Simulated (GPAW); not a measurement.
Computed S K edges (GPAW, LDA, full core hole (charged cell), supercells with 5.5 to 7.4 Å between holes, Gaussian full width 0.9 eV up to 4 eV, rising linearly to 3.5 eV at 25 eV, without spin-orbit coupling) of these absorbers are given in random order:
A. K2S (Fm-3m): 8 K at 3.20 Å (cubic, site symmetry m-3m)
B. NaYS2 (R-3m): 3 Y at 2.74 Å and 3 Na at 2.91 Å (distorted octahedral, site symmetry 3m)
C. WS2 (Tungstenite, R3m): 3 W at 2.42 Å (pyramidal, site symmetry 3m)

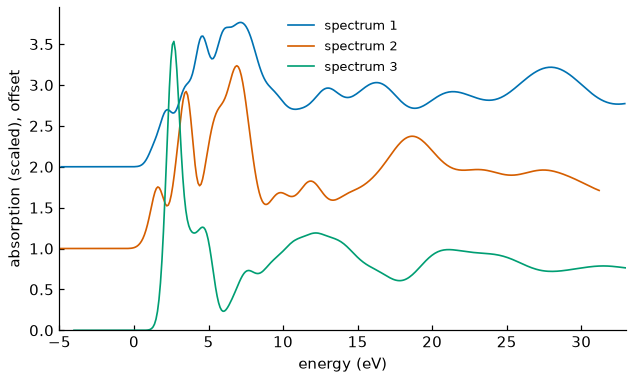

Energy from 2455.9 eV of photon energy (total-energy differences plus the lowest empty eigenvalue of the charged cell, less 16.8 eV, the free-atom term for the hole's spin); mean of 1 over the first 20 eV. In the free atom LDA prices this hole about 9 eV below PBE, which is itself good to a few eV.

Which spectrum belongs to which crystal?

Spectrum 1 is B (rising edge 2457.8 eV, maxima 1.1 eV (0.70), 3.5 eV (1.60) and 6.0 eV (1.77) above its zero). Spectrum 2 is A (rising edge 2457.2 eV, maxima 1.6 eV (0.75), 3.5 eV (1.92) and 6.9 eV (2.24) above its zero). Spectrum 3 is C (rising edge 2457.8 eV, maxima 0.7 eV (3.53) and 2.6 eV (1.26) above its zero). After the best relative shift (up to 4 eV allowed) the most alike pair, NaYS2 (R-3m) and K2S (Fm-3m), differs by 29 % r.m.s., the least alike, WS2 (Tungstenite, R3m) and K2S (Fm-3m), by 60 %. Between 0 and 20 eV on the axis shown, these two part most near 2.6 eV, where WS2 (Tungstenite, R3m) is higher by 2.7. The rising edges span 0.6 eV, lowest for K2S (Fm-3m).

 Lifetime broadening is put in by hand, and intensities beyond about 20 eV depend on it. Meshes are coarse enough for small ripples in K2S (Fm-3m), NaYS2 (R-3m) and WS2 (Tungstenite, R3m). Some cells keep the holes under 6.5 Å apart, so shapes are probably not fully converged. WS2 (Tungstenite, R3m) has several inequivalent sites of the absorber; only the listed one is shown, while a measurement adds them all. The structures are entries of the Crystallography Open Database, used as given.

Wall times in the study that this comes from, which may hold more runs than are used here (GPAW, LDA), on shared hosts:

| run | formula | atoms | k-mesh | cutoff | spectrum's k-mesh | empty bands | core hole | hardware | runs | wall time |
| --- | --- | --- | --- | --- | --- | --- | --- | --- | --- | --- |
| SCF | WS2 | 3 | 9×9×9 | 430 eV | – | – | – | 4 MPI ranks of Arm Neoverse V1 | 1 | 46 s |
| SCF | WS2 | 9 | 4×4×3 | 430 eV | – | – | – | 4 MPI ranks of Arm Neoverse V1 | 5 | 30 to 41 s each |
| core-level spectrum | WS2 | 9 | 4×4×3 | 430 eV | 5×5×4 | 113 | FCH | 4 MPI ranks of Arm Neoverse V1 | 1 | 2.9 min |
| SCF | NaYS2 | 4 | 7×7×7 | 500 eV | – | – | – | 4 MPI ranks of Arm Neoverse V1 | 1 | 73 s |
| SCF | NaYS2 | 12 | 3×3×2 | 500 eV | – | – | – | 4 MPI ranks of Arm Neoverse V1 | 1 | 34 s |
| core-level spectrum | NaYS2 | 12 | 3×3×2 | 500 eV | 3×3×3 | 178 | FCH | 4 MPI ranks of Arm Neoverse V1 | 1 | 3.4 min |
| SCF | K2S | 3 | 6×6×6 | 430 eV | – | – | – | 4 MPI ranks of Arm Neoverse V2 | 1 | 3.9 s |
| SCF | K2S | 12 | 3×3×3 | 430 eV | – | – | – | 4 MPI ranks of Arm Neoverse V2 | 1 | 12 s |
| core-level spectrum | K2S | 12 | 3×3×3 | 430 eV | 3×3×3 | 242 | FCH | 4 MPI ranks of Arm Neoverse V2 | 1 | 96 s |
| SCF | K2S | 12 | 3×3×3 | 300 eV | – | – | – | 4 MPI ranks of Arm Neoverse V2 | 1 | 8 s |

[Hosts, paths, dates, database ids (printed as entryN), source tags and the programs' standing remarks are cut or masked in the printed files.]
